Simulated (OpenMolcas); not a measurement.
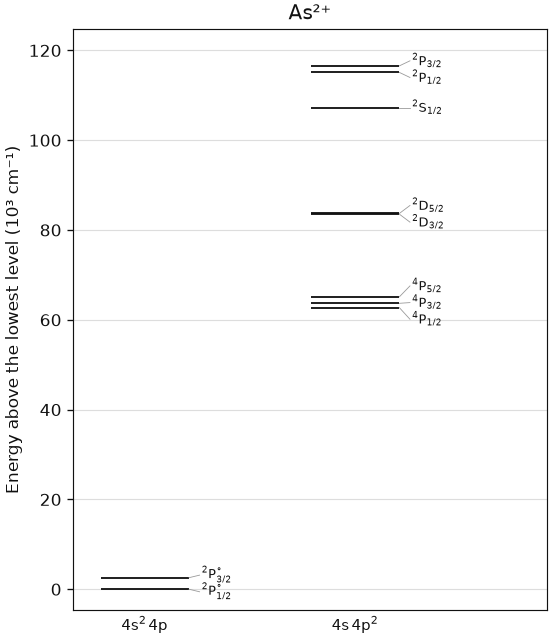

**Figure 1.** Level diagram of As²⁺. The lowest level is 4s² 4p ²P°₁/₂. The first excited level, 4s² 4p ²P°₃/₂, lies at 2,570 cm⁻¹. Among those computed, the lowest level of opposite parity, 4s 4p² ⁴P₁/₂, is at 62,700 cm⁻¹. The leading LS term holds 99 % of a level on average. The ground level has g = 0.666. Spin-orbit coupling puts the ground level 1,710 cm⁻¹ below the lowest spin-free term.

```csv
Configuration,Level,E (cm⁻¹),LS purity (%)
4s² 4p,²P°₁/₂,0,100
4s² 4p,²P°₃/₂,"2,571",100
4s 4p²,⁴P₁/₂,"62,700",100
4s 4p²,⁴P₃/₂,"63,680",100
4s 4p²,⁴P₅/₂,"65,130",100
4s 4p²,²D₃/₂,"83,520",100
4s 4p²,²D₅/₂,"83,700",100
4s 4p²,²S₁/₂,"107,300",97
4s 4p²,²P₁/₂,"115,100",97
4s 4p²,²P₃/₂,"116,600",100
```

Run report: As²⁺, multiconfigurational calculation

- system: As²⁺.
- method: state-averaged SS-RASPT2, IPEA shift 0.5, imaginary shift 0.1 hartree, closed shells 3d correlated, active space 3 electrons in the shells 4s 4p 4d; RAS3 4d with at most 2 electrons, basis ANO-RCC-VQZP, DKH2 scalar Hamiltonian, spin-orbit coupling by RASSI with atomic mean-field integrals (OpenMolcas)

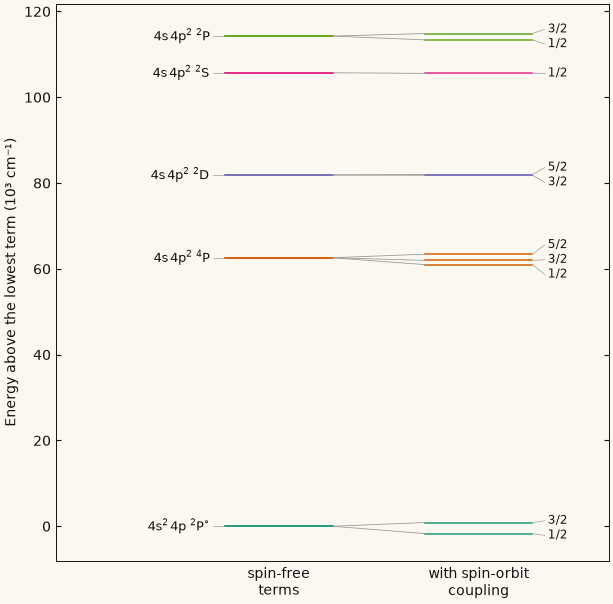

**Figure 2.** Terms of As²⁺ without and with spin-orbit coupling; numbers at the right are J. 4s² 4p ²P° (at 0) splits over 2,570 cm⁻¹ into J = 1/2, 3/2 from the bottom up (normal); 4s 4p² ⁴P (at 62,600 cm⁻¹) splits over 2,430 cm⁻¹ into J = 1/2, 3/2, 5/2 from the bottom up (normal); 4s 4p² ²D (at 81,900 cm⁻¹) splits over 178 cm⁻¹ into J = 3/2, 5/2 from the bottom up (normal); 4s 4p² ²S (at 106,000 cm⁻¹) gives the one level J = 1/2; 4s 4p² ²P (at 114,000 cm⁻¹) splits over 1,470 cm⁻¹ into J = 1/2, 3/2 from the bottom up (normal). The ground level lies 1,710 cm⁻¹ below the lowest term.

Input and output of the run follow.

## Input
```
&GATEWAY
Coord
1

As 0.0 0.0 0.0
Basis=ANO-RCC-VQZP
Group=XYZ
NoMove
AngMom=0.0 0.0 0.0
AMFI
&SEWARD
&RASSCF
FileOrb=start.orb
Symmetry=2
Spin=4
nActEl=3 0 0
Inactive=8 6
Ras2=1 3
CIRoot=1 1 1
SDav=1
CIMx=300
Iter=120 100
PrWF=0.3
OrbListing=Nothing
MaxOrb=0
Atom
>>> COPY $Project.JobIph JOBPRE
&RASSCF
FileOrb=start.orb
Symmetry=2
Spin=4
nActEl=3 0 2
Inactive=8 6
Ras2=1 3
Ras3=5 0
CIRoot=1 1 1
SDav=46
CIMx=300
Iter=120 100
PrWF=0.3
OrbListing=Nothing
MaxOrb=0
Thrs=2.0e-7 1.0e-1 5.0e-4
Atom
>>> COPY $Project.JobIph JOB001
&RASSCF
FileOrb=start.orb
Symmetry=2
Spin=2
nActEl=3 0 2
Inactive=8 6
Ras2=1 3
Ras3=5 0
CIRoot=11 11 1
SDav=116
CIMx=300
Iter=120 100
PrWF=0.3
OrbListing=Nothing
MaxOrb=0
Thrs=2.0e-7 1.0e-1 5.0e-4
Atom
>>> COPY $Project.JobIph JOB002
&RASSCF
FileOrb=start.orb
Symmetry=1
Spin=4
nActEl=3 0 2
Inactive=8 6
Ras2=1 3
Ras3=5 0
CIRoot=3 3 1
SDav=28
CIMx=300
Iter=120 100
PrWF=0.3
OrbListing=Nothing
MaxOrb=0
Thrs=2.0e-7 1.0e-1 5.0e-4
Atom
>>> COPY $Project.JobIph JOB003
&RASSCF
FileOrb=start.orb
Symmetry=1
Spin=2
nActEl=3 0 2
Inactive=8 6
Ras2=1 3
Ras3=5 0
CIRoot=9 9 1
SDav=84
CIMx=300
Iter=120 100
PrWF=0.3
OrbListing=Nothing
MaxOrb=0
Thrs=2.0e-7 1.0e-1 5.0e-4
Atom
>>> COPY $Project.JobIph JOB004
&RASSI
NrOfJobIphs=4 1 11 3 9
1
1 2 3 4 5 6 7 8 9 10 11
1 2 3
1 2 3 4 5 6 7 8 9
IphNames
JOB001
JOB002
JOB003
JOB004
EJob
SpinOrbit
DIPRint=1.0
SOCoupling=1000.0
Subsets=2
MEES
Property=10
'ANGMOM' 1 'ANGMOM' 2 'ANGMOM' 3 'MLTPL  1' 1 'MLTPL  1' 2 'MLTPL  1' 3
'AMFI' 1 'AMFI' 2 'AMFI' 3 'MLTPL  2' 6
SOProperty=3
'ANGMOM' 1 'ANGMOM' 2 'ANGMOM' 3
>>> COPY JOB001 $Project.JobIph
&CASPT2
Multistate=1 1
Frozen=3 6
IPEA=0.5
Imaginary=0.1
MaxIter=60
WThr=0.0 0.3 0.05
PrWF=0.5
NoMix
>>> COPY JOB002 $Project.JobIph
&CASPT2
Multistate=11 1 2 3 4 5 6 7 8 9 10 11
Frozen=3 6
IPEA=0.5
Imaginary=0.1
MaxIter=60
WThr=0.0 0.3 0.05
PrWF=0.5
NoMix
>>> COPY JOB003 $Project.JobIph
&CASPT2
Multistate=3 1 2 3
Frozen=3 6
IPEA=0.5
Imaginary=0.1
MaxIter=60
WThr=0.0 0.3 0.05
PrWF=0.5
NoMix
>>> COPY JOB004 $Project.JobIph
&CASPT2
Multistate=9 1 2 3 4 5 6 7 8 9
Frozen=3 6
IPEA=0.5
Imaginary=0.1
MaxIter=60
WThr=0.0 0.3 0.05
PrWF=0.5
NoMix
```

The file start.orb holds starting orbitals from an earlier step. A driver script formed the levels outside the program, from RASSI's spin-orbit matrix and the CASPT2 energies (for multi-state variants, the effective Hamiltonian), averaged over the components of each term or state. The log and the time are those of the CASPT2 step.

## Output (extracts)
```
--- CASPT2 ---
Orbital specifications:
      -----------------------

      Symmetry species                           1   2
                                                ag  au
      Frozen orbitals                            3   6
      Inactive orbitals                          5   0
      Active orbitals                            6   3
      Secondary orbitals                        22  23
      Deleted orbitals                           0   0
      Number of basis functions                 36  32
Type of calculation                        SS-CASPT2
      Fock operator                              state-specific
      IPEA shift                                 0.50
      Real shift                                 0.00
      Imaginary shift                            0.10
      The input orbitals will be transformed to quasi-canonical
Reference energy:       -2257.2090126227
      E2 (Non-variational):      -0.0856940369
      Shift correction:          -0.0000286614
      E2 (Variational):          -0.0857226983
      Total energy:           -2257.2947353210
      Residual norm:              0.0000003225
      Reference weight:           0.98615
      Contributions to the CASPT2 correlation energy
      Active & Virtual Only:         -0.0037099290
      One Inactive Excited:          -0.0254247519
      Two Inactive Excited:          -0.0565593560
::    CASPT2 Root  1     Total energy:  -2257.29473532
--- CASPT2 ---
Orbital specifications:
      -----------------------

      Symmetry species                           1   2
                                                ag  au
      Frozen orbitals                            3   6
      Inactive orbitals                          5   0
      Active orbitals                            6   3
      Secondary orbitals                        22  23
      Deleted orbitals                           0   0
      Number of basis functions                 36  32
Type of calculation                        MS-CASPT2
      Fock operator                              state-specific
      IPEA shift                                 0.50
      Real shift                                 0.00
      Imaginary shift                            0.10
      The input orbitals will be transformed to quasi-canonical
Reference energy:       -2257.9763698784
      E2 (Non-variational):      -0.1001152034
      Shift correction:          -0.0000510926
      E2 (Variational):          -0.1001662960
      Total energy:           -2258.0765361744
      Residual norm:              0.0000001054
      Reference weight:           0.98171
      Contributions to the CASPT2 correlation energy
      Active & Virtual Only:         -0.0155269545
      One Inactive Excited:          -0.0268263916
      Two Inactive Excited:          -0.0577618572
Reference energy:       -2257.9763698784
      E2 (Non-variational):      -0.1000736773
      Shift correction:          -0.0000508177
      E2 (Variational):          -0.1001244951
      Total energy:           -2258.0764943735
      Residual norm:              0.0000001028
      Reference weight:           0.98174
      Contributions to the CASPT2 correlation energy
      Active & Virtual Only:         -0.0154853902
      One Inactive Excited:          -0.0268264297
      Two Inactive Excited:          -0.0577618573
::    CASPT2 Root  1     Total energy:  -2258.07653617
::    CASPT2 Root  2     Total energy:  -2258.07649437
::    CASPT2 Root  3     Total energy:  -2258.07653163
::    CASPT2 Root  4     Total energy:  -2257.33890171
::    CASPT2 Root  5     Total energy:  -2257.33893222
::    CASPT2 Root  6     Total energy:  -2257.33892541
::    CASPT2 Root  7     Total energy:  -2257.33896992
::    CASPT2 Root  8     Total energy:  -2257.33890081
::    CASPT2 Root  9     Total energy:  -2257.24640869
::    CASPT2 Root 10     Total energy:  -2257.24641193
::    CASPT2 Root 11     Total energy:  -2257.24641109
::    MS-CASPT2 Root  1     Total energy:  -2258.07682303
::    MS-CASPT2 Root  2     Total energy:  -2258.07681845
::    MS-CASPT2 Root  3     Total energy:  -2258.07678081
::    MS-CASPT2 Root  4     Total energy:  -2257.33900528
::    MS-CASPT2 Root  5     Total energy:  -2257.33894565
::    MS-CASPT2 Root  6     Total energy:  -2257.33893349
::    MS-CASPT2 Root  7     Total energy:  -2257.33887947
::    MS-CASPT2 Root  8     Total energy:  -2257.33886616
::    MS-CASPT2 Root  9     Total energy:  -2257.24612514
::    MS-CASPT2 Root 10     Total energy:  -2257.24612438
::    MS-CASPT2 Root 11     Total energy:  -2257.24612208
--- CASPT2 ---
Orbital specifications:
      -----------------------

      Symmetry species                           1   2
                                                ag  au
      Frozen orbitals                            3   6
      Inactive orbitals                          5   0
      Active orbitals                            6   3
      Secondary orbitals                        22  23
      Deleted orbitals                           0   0
      Number of basis functions                 36  32
Type of calculation                        MS-CASPT2
      Fock operator                              state-specific
      IPEA shift                                 0.50
      Real shift                                 0.00
      Imaginary shift                            0.10
      The input orbitals will be transformed to quasi-canonical
Reference energy:       -2257.7072021528
      E2 (Non-variational):      -0.0841426704
      Shift correction:          -0.0000253573
      E2 (Variational):          -0.0841680277
      Total energy:           -2257.7913701805
      Residual norm:              0.0000003418
      Reference weight:           0.98703
      Contributions to the CASPT2 correlation energy
      Active & Virtual Only:         -0.0036295849
      One Inactive Excited:          -0.0224484501
      Two Inactive Excited:          -0.0580646354
Reference energy:       -2257.7072021528
      E2 (Non-variational):      -0.0841323122
      Shift correction:          -0.0000253374
      E2 (Variational):          -0.0841576496
      Total energy:           -2257.7913598024
      Residual norm:              0.0000003419
      Reference weight:           0.98703
      Contributions to the CASPT2 correlation energy
      Active & Virtual Only:         -0.0036295823
      One Inactive Excited:          -0.0224380932
      Two Inactive Excited:          -0.0580646366
::    CASPT2 Root  1     Total energy:  -2257.79137018
::    CASPT2 Root  2     Total energy:  -2257.79135980
::    CASPT2 Root  3     Total energy:  -2257.79135973
::    MS-CASPT2 Root  1     Total energy:  -2257.79137018
::    MS-CASPT2 Root  2     Total energy:  -2257.79135980
::    MS-CASPT2 Root  3     Total energy:  -2257.79135973
--- CASPT2 ---
Orbital specifications:
      -----------------------

      Symmetry species                           1   2
                                                ag  au
      Frozen orbitals                            3   6
      Inactive orbitals                          5   0
      Active orbitals                            6   3
      Secondary orbitals                        22  23
      Deleted orbitals                           0   0
      Number of basis functions                 36  32
Type of calculation                        MS-CASPT2
      Fock operator                              state-specific
      IPEA shift                                 0.50
      Real shift                                 0.00
      Imaginary shift                            0.10
      The input orbitals will be transformed to quasi-canonical
Reference energy:       -2257.6077370185
      E2 (Non-variational):      -0.0955375341
      Shift correction:          -0.0001800330
      E2 (Variational):          -0.0957175672
      Total energy:           -2257.7034545857
      Residual norm:              0.0000001498
      Reference weight:           0.97690
      Contributions to the CASPT2 correlation energy
      Active & Virtual Only:         -0.0158125790
      One Inactive Excited:          -0.0226033781
      Two Inactive Excited:          -0.0571215771
Reference energy:       -2257.6077370185
      E2 (Non-variational):      -0.0955377061
      Shift correction:          -0.0001797351
      E2 (Variational):          -0.0957174411
      Total energy:           -2257.7034544596
      Residual norm:              0.0000001492
      Reference weight:           0.97691
      Contributions to the CASPT2 correlation energy
      Active & Virtual Only:         -0.0158117258
      One Inactive Excited:          -0.0226044035
      Two Inactive Excited:          -0.0571215768
::    CASPT2 Root  1     Total energy:  -2257.70345459
::    CASPT2 Root  2     Total energy:  -2257.70345446
::    CASPT2 Root  3     Total energy:  -2257.70345352
::    CASPT2 Root  4     Total energy:  -2257.70344981
::    CASPT2 Root  5     Total energy:  -2257.70341114
::    CASPT2 Root  6     Total energy:  -2257.59489617
::    CASPT2 Root  7     Total energy:  -2257.55594629
::    CASPT2 Root  8     Total energy:  -2257.55594576
::    CASPT2 Root  9     Total energy:  -2257.55594413
::    MS-CASPT2 Root  1     Total energy:  -2257.70350978
::    MS-CASPT2 Root  2     Total energy:  -2257.70347012
::    MS-CASPT2 Root  3     Total energy:  -2257.70345573
::    MS-CASPT2 Root  4     Total energy:  -2257.70341001
::    MS-CASPT2 Root  5     Total energy:  -2257.70337888
::    MS-CASPT2 Root  6     Total energy:  -2257.59489516
::    MS-CASPT2 Root  7     Total energy:  -2257.55594629
::    MS-CASPT2 Root  8     Total energy:  -2257.55594576
::    MS-CASPT2 Root  9     Total energy:  -2257.55594413
```

## Summary

- outcome: converged
- lowest level: 4s² 4p ²P°₁/₂
- first excited level: 4s² 4p ²P°₃/₂, 2,571 cm⁻¹ (measured: 2,940)
- energy of the lowest spin-free term: −2258.07652 hartree
- energy of the lowest spin-orbit level: −2258.08433 hartree
- CASPT2 correlation energy: −0.1002 hartree
- largest spread among components of a term: 15.2 cm⁻¹
- lowest reference weight: 0.970
- hardware: 1 CPU thread, shared host
- wall time: 11 s

## Remarks

The run is of multi-state type; this report uses its single-state energies. To bear in mind: extra active shells serve correlation only, their own levels not computed; only configurations of the active space are included.
